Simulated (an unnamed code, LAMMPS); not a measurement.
# Forces and charges in Li+ BF4- in gamma-butyrolactone and acetonitrile and diethyl carbonate at 360 K (102 atoms)

Aim: energy, forces, charges and density of states of Li+ BF4- in gamma-butyrolactone and acetonitrile and diethyl carbonate at 360 K (102 atoms) at a fixed geometry.

Main program and level: unnamed code; Kohn-Sham DFT, r2SCAN+D3(BJ), PAW (set soft_2), plane waves.

## Step 1: The starting structure

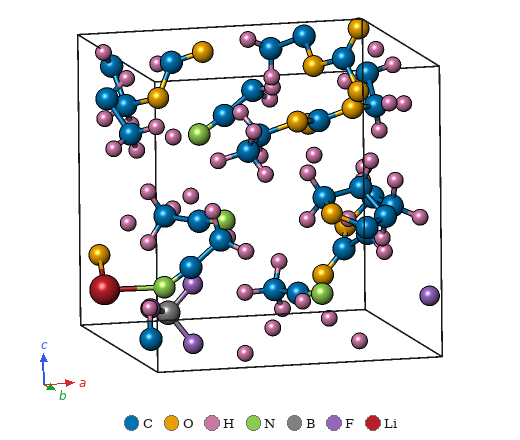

Start, viewed slightly off an axis; carbon blue, oxygen orange, hydrogen pink, nitrogen green, boron grey, fluorine purple, lithium red. Bonds to atoms that aren't drawn are left out. Some periodic images of atoms are drawn too.

The cell holds 102 atoms: 30 C, 12 O, 50 H, 4 N, 1 B, 4 F and 1 Li. Its edges and angles: a = 10.567 Å, b = 10.567 Å, c = 10.567 Å, α = 90.0°, β = 90.0°, γ = 90.0°. 3 gamma-butyrolactone, 4 acetonitrile, 2 diethyl carbonate, 1 Li+, 1 BF4- placed at random, at 1.06 g/cm³; overlaps pushed apart, then 10 ps at 550 K with stiff harmonic cages for PF6 and BF4 with UFF radii; Joung-Cheatham ions (J. Phys. Chem. B 112, 9020 (2008)); MMFF94 bonds, angles, torsions, charges and radii (Halgren, J. Comput. Chem. 17, 490 (1996)) in harmonic and 12-6 forms; charges of ions scaled by 0.8. Snapshot after 30 ps at 360 K and fixed volume.

Limits known from the start: The network of contacts between molecules at the start is that of the classical potential that made the cell, and needn't be the one that DFT or experiment would give. The density was typed from a rule of thumb and may lie off the real one at this temperature. Only the Γ point is sampled, in a cell whose shortest periodic width is 11 Å.

## Step 2: The classical run that made the cell

A classical potential makes the cell.

This step: classical MD, stiff harmonic cages for PF6 and BF4 with UFF radii; Joung-Cheatham ions (J. Phys. Chem. B 112, 9020 (2008)); MMFF94 bonds, angles, torsions, charges and radii (Halgren, J. Comput. Chem. 17, 490 (1996)) in harmonic and 12-6 forms; charges of ions scaled by 0.8 (LAMMPS 22 Jul 2025 - Update 4).

in.lmp reads:

```
# Li+ BF4- in gamma-butyrolactone and acetonitrile and diethyl carbonate
units real
atom_style full
boundary p p p
bond_style harmonic
angle_style harmonic
dihedral_style opls
improper_style harmonic
special_bonds lj 0 0 0.5 coul 0 0 0.75
read_data data.lmp
neigh_modify delay 0 every 1 check yes one 4000
comm_modify cutoff 12.0
timestep 0.5
thermo_style custom step time temp pe press density
thermo_modify norm yes
# push overlapping molecules apart
pair_style soft 2.6
pair_coeff * * 0.0
variable a equal ramp(1,60)
fix ad all adapt 1 pair soft a * * v_a
velocity all create 550 812181 mom yes dist gaussian
fix lim all nve/limit 0.03
fix lan all langevin 550 550 50 812182 zero yes
thermo 1000
run 3000 post no
unfix ad
pair_style lj/cut/coul/long 9.0
pair_modify mix arithmetic tail yes
pair_coeff 1 1 0.0678 3.3680   # C
pair_coeff 2 2 0.0763 3.0430   # O
pair_coeff 3 3 0.0678 3.4070   # C
pair_coeff 4 4 0.0763 2.9870   # O
pair_coeff 5 5 0.0216 2.5400   # H
pair_coeff 6 6 0.0678 3.5530   # C
# [... 22 lines left out ...]
compute msd all msd com yes
thermo 7500
fix md all nvt temp 360 360 100
run 30000 post no
print "== T360: mean square displacement over the hold $(c_msd[4]:%.2f) A^2"
unfix md
uncompute msd
write_dump all custom T360.dump id type xs ys zs modify sort id
```

On the command line:

```
$ lmp -in in.lmp -log none -nocite
```

Numbers of over 12 decimals in the logs are rounded to 6 here.

The log of the run:

```text
LAMMPS (22 Jul 2025 - Update 4)
Reading data file ...
  orthogonal box = (0 0 0) to (10.56699 10.56699 10.56699)
  102 atoms
  orthogonal box = (0 0 0) to (10.56699 10.56699 10.56699)
  100 bonds
  152 angles
  140 dihedrals
  5 impropers
WARNING: Bond/angle/dihedral extent > half of periodic box length
   Step          Time           Temp          PotEng         Press         Density
         0   0              550            0.074882483    3564.4847      1.0589993
      1000   500            558.37781      1.219296       22813.124      1.0589993
      2000   1000           499.22524      1.3206745      23411.729      1.0589993
      3000   1500           462.10274      1.323852       23467.915      1.0589993
WARNING: Bond/angle/dihedral extent > half of periodic box length
PPPM initialization ...
  G vector (1/distance) = 0.29201704
  grid = 6 6 6
  estimated relative force accuracy = 2.7331758e-05
WARNING: Bond/angle/dihedral extent > half of periodic box length
   Step          Time           Temp          PotEng         Press         Density
      3000   1500           462.10274     -0.62705106     10550.734      1.0589993
[... 17 lines left out ...]
WARNING: Bond/angle/dihedral extent > half of periodic box length
   Step          Time           Temp          PotEng         Press         Density
      2000   1000           541.66274     -1.9010038      16728.99       1.0589993
[... 5 lines left out ...]
WARNING: Bond/angle/dihedral extent > half of periodic box length
WARNING: Bond/angle/dihedral extent > half of periodic box length
   Step          Time           Temp          PotEng         Press         Density
[... 4 lines left out ...]
WARNING: Bond/angle/dihedral extent > half of periodic box length
WARNING: Bond/angle/dihedral extent > half of periodic box length
   Step          Time           Temp          PotEng         Press         Density
[... 2 lines left out ...]
     30000   29000          389.86087     -2.410614       10873.298      1.0589993
     37500   36500          375.74618     -2.3994711     -900.76676      1.0589993
     45000   44000          388.26774     -2.4514685      11839.371      1.0589993
     47000   46000          319.30443     -2.3770398      4470.1094      1.0589993
WARNING: Bond/angle/dihedral extent > half of periodic box length
== T360: mean square displacement over the hold 9.31 A^2
```

The input also reads data.lmp (atoms, bonds and types; not printed here).

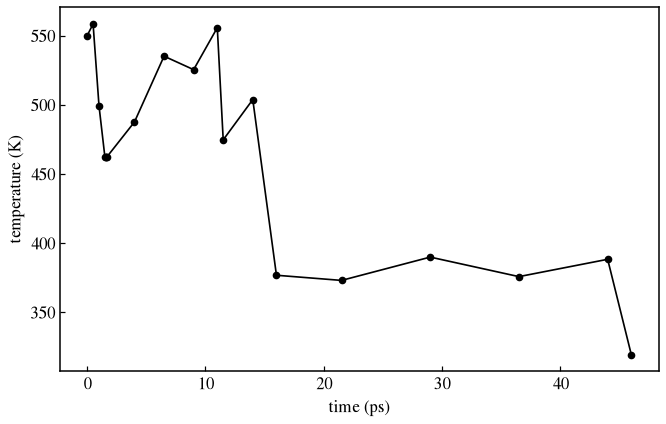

Temperature against time.

## Step 3: Plane-wave single point

The electrons are solved once, with the atoms held.

input.yaml reads:

```yaml
crystal:
  lattice:
    - [10.56699, 0.0, 0.0]
    - [0.0, 10.56699, 0.0]
    - [0.0, 0.0, 10.56699]
  atoms:
    - { symbol: C, position: [0.16329, 0.06818, 0.6605] }
    - { symbol: C, position: [0.08836, 0.04484, 0.78136] }
    - { symbol: O, position: [0.95878, 0.09373, 0.76828] }
    - { symbol: C, position: [0.90542, 0.10123, 0.88579] }
    - { symbol: O, position: [0.96462, 0.08234, 0.98235] }
    - { symbol: O, position: [0.78801, 0.14658, 0.87319] }
    - { symbol: C, position: [0.74138, 0.19951, 0.98708] }
    - { symbol: C, position: [0.61076, 0.24746, 0.95907] }
    - { symbol: H, position: [0.12293, 0.99806, 0.59997] }
    - { symbol: H, position: [0.26023, 0.04759, 0.67628] }
    - { symbol: H, position: [0.15864, 0.16588, 0.62003] }
    - { symbol: H, position: [0.14394, 0.09635, 0.85709] }
    - { symbol: H, position: [0.07775, 0.9438, 0.79683] }
    - { symbol: H, position: [0.74534, 0.13244, 0.06379] }
    - { symbol: H, position: [0.80033, 0.2723, 0.02482] }
    - { symbol: H, position: [0.58595, 0.33137, 0.01271] }
    - { symbol: H, position: [0.55151, 0.17099, 0.98132] }
    - { symbol: H, position: [0.60606, 0.27302, 0.86519] }
    - { symbol: C, position: [0.80231, 0.79331, 0.9535] }
    - { symbol: C, position: [0.84567, 0.73382, 0.82865] }
    - { symbol: O, position: [0.79873, 0.60838, 0.80279] }
    - { symbol: C, position: [0.67911, 0.612, 0.76725] }
    - { symbol: O, position: [0.61674, 0.70679, 0.77452] }
    - { symbol: O, position: [0.63644, 0.49196, 0.74622] }
    - { symbol: C, position: [0.50086, 0.49835, 0.70765] }
    - { symbol: C, position: [0.49364, 0.37548, 0.63315] }
    - { symbol: H, position: [0.87382, 0.86239, 0.98902] }
    - { symbol: H, position: [0.78521, 0.72089, 0.02076] }
    - { symbol: H, position: [0.71334, 0.83821, 0.93773] }
    - { symbol: H, position: [0.94706, 0.72753, 0.82974] }
    - { symbol: H, position: [0.84045, 0.80102, 0.75555] }
    - { symbol: H, position: [0.43412, 0.50002, 0.79051] }
    - { symbol: H, position: [0.48119, 0.57626, 0.65071] }
    - { symbol: H, position: [0.54887, 0.3929, 0.55308] }
    - { symbol: H, position: [0.39434, 0.35216, 0.60164] }
    - { symbol: H, position: [0.53623, 0.29387, 0.6853] }
    - { symbol: O, position: [0.02208, 0.17215, 0.26835] }
    - { symbol: C, position: [0.94565, 0.23644, 0.32351] }
    - { symbol: C, position: [0.97804, 0.3587, 0.38015] }
    - { symbol: C, position: [0.88836, 0.37314, 0.48656] }
    - { symbol: C, position: [0.78039, 0.29615, 0.44489] }
    - { symbol: O, position: [0.83443, 0.19508, 0.37072] }
    - { symbol: H, position: [0.07337, 0.36127, 0.40615] }
    - { symbol: H, position: [0.94595, 0.43456, 0.31964] }
    - { symbol: H, position: [0.93578, 0.32871, 0.56894] }
    - { symbol: H, position: [0.86999, 0.46803, 0.52661] }
    - { symbol: H, position: [0.73747, 0.24558, 0.5243] }
    - { symbol: H, position: [0.71002, 0.33413, 0.37958] }
    - { symbol: O, position: [0.335, 0.3836, 0.98458] }
    - { symbol: C, position: [0.22359, 0.38768, 0.95551] }
    - { symbol: C, position: [0.12106, 0.46707, 0.02097] }
    - { symbol: C, position: [0.00567, 0.41686, 0.95892] }
    - { symbol: C, position: [0.05468, 0.41226, 0.82019] }
    - { symbol: O, position: [0.1825, 0.36439, 0.83139] }
    - { symbol: H, position: [0.12216, 0.44882, 0.12493] }
    - { symbol: H, position: [0.12773, 0.564, 0.984] }
    - { symbol: H, position: [0.00463, 0.31555, 0.98961] }
    - { symbol: H, position: [0.91981, 0.47136, 0.97637] }
    - { symbol: H, position: [0.99923, 0.34361, 0.76656] }
    - { symbol: H, position: [0.04731, 0.50672, 0.77004] }
    - { symbol: O, position: [0.6207, 0.86577, 0.28] }
    - { symbol: C, position: [0.69028, 0.88389, 0.36974] }
    - { symbol: C, position: [0.79776, 0.79054, 0.40142] }
    - { symbol: C, position: [0.86786, 0.85733, 0.50294] }
    - { symbol: C, position: [0.77465, 0.95311, 0.55481] }
    - { symbol: O, position: [0.67283, 0.97009, 0.46288] }
    - { symbol: H, position: [0.75633, 0.69809, 0.43917] }
    - { symbol: H, position: [0.8652, 0.76092, 0.33013] }
    - { symbol: H, position: [0.89904, 0.7855, 0.57786] }
    - { symbol: H, position: [0.95327, 0.9029, 0.46683] }
    - { symbol: H, position: [0.74751, 0.93954, 0.6565] }
    - { symbol: H, position: [0.81186, 0.05295, 0.5501] }
    - { symbol: C, position: [0.44897, 0.17206, 0.29664] }
    - { symbol: C, position: [0.3505, 0.14468, 0.20341] }
    - { symbol: "N", position: [0.25928, 0.13519, 0.1385] }
    - { symbol: H, position: [0.43538, 0.12073, 0.38793] }
    - { symbol: H, position: [0.44709, 0.26902, 0.3227] }
    - { symbol: H, position: [0.54241, 0.15193, 0.24934] }
    [... 18 atom lines left out ...]
    - { symbol: B, position: [0.085, 0.82971, 0.17297] }
    - { symbol: F, position: [0.057, 0.70252, 0.16847] }
    - { symbol: F, position: [0.16445, 0.85849, 0.27127] }
    - { symbol: F, position: [0.98202, 0.91018, 0.19586] }
    - { symbol: F, position: [0.1599, 0.87404, 0.06908] }
    - { symbol: Li, position: [0.06675, 0.07117, 0.12974] }
kpoints:
  mp_grid: { grid: [1, 1, 1] }
hamiltonian:
  xc: r2scan
  dispersion: d3bj
scf:
  occupations: { method: fixed }
output:
  forces: true
  stress: true
  populations: true
  dos:
    method: { smearing: { sigma: 0.08 } }
    de: 0.1
    projected: { site_lists: { B: [B], C: [C], F: [F], H: [H], Li: [Li] } }
  eigenvalues: true
  write_density: true
  write_potential: true
  volumetric_format: npy
```

On the command line:

```
$ dft run input.yaml --threads 8 --pin off --max-ram 15872MiB --backend cpu --events-out ev --progress --plain --runs-dir out
```

The log of the run:

```text
Warning: the engine holds no damping parameters fitted to this dispersion correction and functional, so the run takes those fitted to r2scan beside the three-body term, which d3bj leaves out (hamiltonian.dispersion, under Limitations)
Engine: dft, aarch64-unknown-linux-gnu
Pseudopotentials: kind: paw
Pseudopotential: C, paw, valence charge 4, recommended cutoff 500 eV (meta_gga), C.paw
Pseudopotential: O, paw, valence charge 6, recommended cutoff 500 eV (meta_gga), O.paw
Pseudopotential: H, paw, valence charge 1, recommended cutoff 500 eV (meta_gga), H.paw
Pseudopotential: N, paw, valence charge 5, recommended cutoff 500 eV (meta_gga), N.paw
Pseudopotential: B, paw, valence charge 3, recommended cutoff 500 eV (meta_gga), B.paw
Pseudopotential: F, paw, valence charge 7, recommended cutoff 500 eV (meta_gga), F.paw
Pseudopotential: Li, paw, valence charge 3, recommended cutoff 500 eV (meta_gga), Li.paw
Functional definition: r2SCAN
  parameter k0 = 0.174
  parameter k1 = 0.065
  parameter a1 = 4.9479
  exchange = r2scan_x(k0 = k0, k1 = k1, a1 = a1)
  correlation = r2scan_c
Crystal: 102 atoms, lattice volume = 1179.924 Å³
Basis set: ecut = 500 eV, 30047 PW (Γ), exchange–correlation on 320×320×320 points (64 copies of the dense FFT grid, shifted against one another)
Bands: 250, of which v1, the nominal top of the filled ones, is band 148 counted from 1 (147 counted from 0)
Symmetry: 1 space group operations
Space group: P1 (ITA 1), of the structure as read, at distance tolerance 1.1e-4 Å
k-points: 1
Non-local potential: C, projectors of the file, l = 0: 2, l = 1: 2, l = 2: 1
Non-local potential: O, projectors of the file, l = 0: 2, l = 1: 2, l = 2: 1
Non-local potential: H, projectors of the file, l = 0: 2, l = 1: 1
Non-local potential: N, projectors of the file, l = 0: 2, l = 1: 2, l = 2: 1
Non-local potential: B, projectors of the file, l = 0: 2, l = 1: 2, l = 2: 1
Non-local potential: F, projectors of the file, l = 0: 2, l = 1: 2, l = 2: 1
Non-local potential: Li, projectors of the file, l = 0: 3, l = 1: 2, l = 2: 1
PAW form: soft (Blöchl's): semilocal exchange-correlation on the pseudo side does not see the compensation charge
PAW frozen core: C, regenerated for the run's functional (the file was generated under x = pbe(κ = 0.804, μ = 0.219515), c = pbe(β = 0.066725))
PAW frozen core: O, regenerated for the run's functional (the file was generated under x = pbe(κ = 0.804, μ = 0.219515), c = pbe(β = 0.066725))
PAW frozen core: N, regenerated for the run's functional (the file was generated under x = pbe(κ = 0.804, μ = 0.219515), c = pbe(β = 0.066725))
[...]
SCF iter  11: F=-20313.900047 eV  HF=-20313.900047 eV  |F-HF|=1.05e-7  |Δ(HF+E_count)|=   4.32e-7  Δρ=1.53e-6  dr2=3.65e-8  dr2_τ=4.07e-9  ethr=3.38e-11  ⟨swp⟩=24.0  Hψ=2658  notcnv=0
SCF 1 converged in 11 iterations: F = -20313.900047 eV  dr2 = 3.65e-8
[...]
WARN: The input density's exchange-correlation potential varies sharply where the density is thin. Do not read a vacuum level from v_tot or v_xc, or from such a field of the output density. On a cell that repeats whose density bears no net charge and no dipole along the vacuum's axis use v_es (v_loc + v_h of the components); [...]
SCF converged after 11 iterations
Free energy (F): -20313.900047 eV
Harris-Foulkes:  -20313.900047 eV  (|F-HF|=1.05e-7)
Internal energy: -20313.900047 eV  (E = F + TS)
E sigma→0 (E₀):  -20313.900047 eV
Fermi energy:    -1.764831 eV
--- Per-component energies (eV) ---
  E_band       = -2836.334573
  E_kinetic    = 6943.154510
  E_local      = -25662.570119  (includes V_loc(G=0)·N_el)
  E_nonlocal   = 1921.137546
  E_hartree    = 9721.365397
  E_xc         = -3324.292755
  E_vxc        = -4715.407567  (∫ρ·V_xc dr)
  E_paw        = -6408.610581  (= ΣΔE_a)
  E_vpaw       = -1064.259073  (= ΣTr[D̂ρ^β])
  E_aug_tail   = -0.007909  (compensation charges beyond the density's cutoff)
  E_vtau       = 298.895130  (kinetic-family band-sum trace: ∫τ·v_τ [+ j·A + Jᵃ·Aᵃ] dr)
  E_ewald      = -3500.310792
  E_disp       = -2.376573  (pairwise vdW)
  E_core_change = -1.388770  (= ΣΔE_core)
  E_smearing   = -0.000000  (= −TS)
  E_closure    = -0.000000  (closes the sum)
  Σ components = -20313.900047   (vs F -20313.900047, Δ=0.00e0)
--- Forces (eV/Å), atoms counted from 1 ---
  atom   1  C     -1.66690413     0.45942911    -0.11752405
  atom   2  C      1.54645930     1.43735568     0.06351554
  atom   3  O      0.18938984    -0.30076505     1.49468275
  atom   4  C      0.57882985     0.98783327    -1.55761182
  atom   5  O     -0.93096161     0.08383067     0.02307001
  atom   6  O      1.56085154    -0.76699950    -0.10092205
  atom   7  C     -0.77406553     0.66366294     1.22182794
  atom   8  C      0.86411970    -0.00754685     1.93104511
[...]
atom  13  H      0.40148616     0.02005107     0.41002580
  atom  14  H     -0.33459591    -0.83775911     0.08409878
[...]
atom 101  F     -1.32958883    -0.30910085    -0.82926679
  atom 102  Li     0.25385131    -0.46101345     0.03094804
  max |Σ_I F_I| component: 4.00e-5 eV/Å
--- Stress (GPa, compression-positive) ---
        0.127908       0.484748      -0.266185
        0.484748      -0.471859       0.368714
       -0.266186       0.368714       0.381722
  P = ⅓ Tr σ = 0.0126 GPa (0.126 kbar)
--- Band table (eV) ---
  k-point 0: bands = ["-45.8567", "-26.5554", "-25.9729", "-25.7142", [... 234 levels ...], "10.5289", "10.6384", "10.6664", "10.7284", "10.7688", "10.8523", "10.9117", "11.0331", "11.0755", "11.1169", "11.1420", "11.2552"]
--- Löwdin populations: 102 sites ---
  site symbol       q [e]
     0      C      4.4578
     1      C      4.0238
     2      O      6.3080
[...]
101     Li      2.2291
  spilling = 0.013146 (of n_electrons = 296.000000)
```

Wall time 30 s (8 threads of Arm Neoverse V1, shared host); peak memory 3 GiB.

The program notes that the exchange-correlation potential is rough where the density is thin. Further notices: dispersion damping borrowed.

Numbers from this run:

```
free energy                                      : -20313.9000 eV
free energy per atom                             : -199.1559 eV/atom
SCF cycles                                       : 11
pressure                                         : 0.01259 GPa
r.m.s. force component                           : 0.9367 eV/Å
longest force                                    : 3.833 eV/Å
Fermi energy                                     : -1.765 eV
gap (highest filled to lowest empty level) : 4.788 eV
spilling of the projection                       : 0.01315
```

Neighbours are counted within 1.34 Å (H-C), 1.85 Å (C-C), 1.73 Å (C-O), 1.62 Å (C-N), 2.27 Å (O-Li), 1.72 Å (F-B), 2.23 Å (F-Li), 2.52 Å (N-Li).

Length of the force by element and coordination:

| element | coordination | atoms | mean length of the force (eV/Å) | spread | least | most |
| --- | --- | --- | --- | --- | --- | --- |
| B | all | 1 | 1.87 | 0 | 1.87 | 1.87 |
| C | all | 30 | 2.03 | 0.766 | 0.890 | 3.62 |
| C | 2 | 4 | 1.86 | 1.05 | 0.890 | 3.62 |
| C | 3 | 5 | 2.43 | 0.609 | 1.85 | 3.49 |
| C | 4 | 21 | 1.97 | 0.702 | 0.942 | 3.45 |
| F | all | 4 | 1.43 | 0.583 | 0.574 | 2.20 |
| F | 1 | 3 | 1.46 | 0.671 | 0.574 | 2.20 |
| F | 2 | 1 | 1.36 | 0 | 1.36 | 1.36 |
| H | all | 50 | 1.09 | 0.458 | 0.140 | 2.23 |
| Li | all | 1 | 0.527 | 0 | 0.527 | 0.527 |
| N | all | 4 | 1.29 | 1.47 | 0.322 | 3.83 |
| N | 1 | 3 | 0.438 | 0.0838 | 0.322 | 0.515 |
| N | 2 | 1 | 3.83 | 0 | 3.83 | 3.83 |
| O | all | 12 | 1.50 | 0.431 | 0.935 | 2.63 |
| O | 1 | 3 | 1.54 | 0.200 | 1.30 | 1.79 |
| O | 2 | 9 | 1.48 | 0.484 | 0.935 | 2.63 |

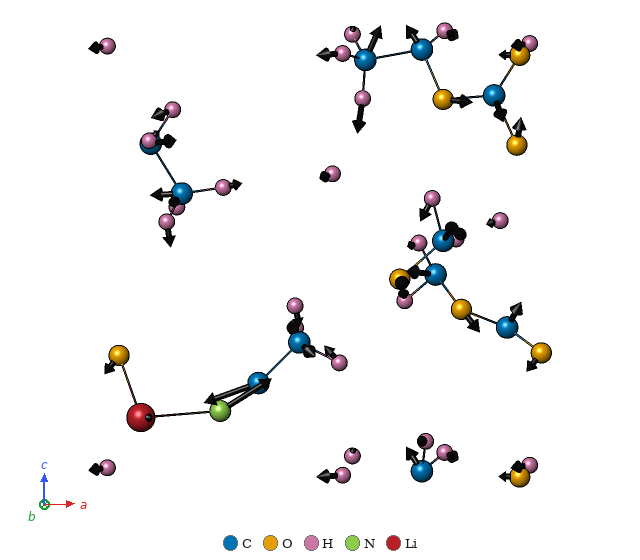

Forces as arrows; the longest in the cell is 3.83 eV/Å. Drawn is a slice 4 Å thick, seen along the normal of the ac plane. Bonds to atoms that aren't drawn are left out.

(Continued in part 2 of 2.)

[Logs are printed without paths, hosts, clocks, repeated set-up lines and the standing remarks that a program may print on its own settings, such as how far it seeks lower states.]

[Hosts, paths, dates, database ids (printed as entryN), source tags and the programs' standing remarks are cut or masked in the printed files.]

[The MMFF94 radii named for the starting cell were scaled by 0.96; in molecules described by MMFF94, hydrogen bound to N, O or S took a small fixed 12-6 site in their place.]
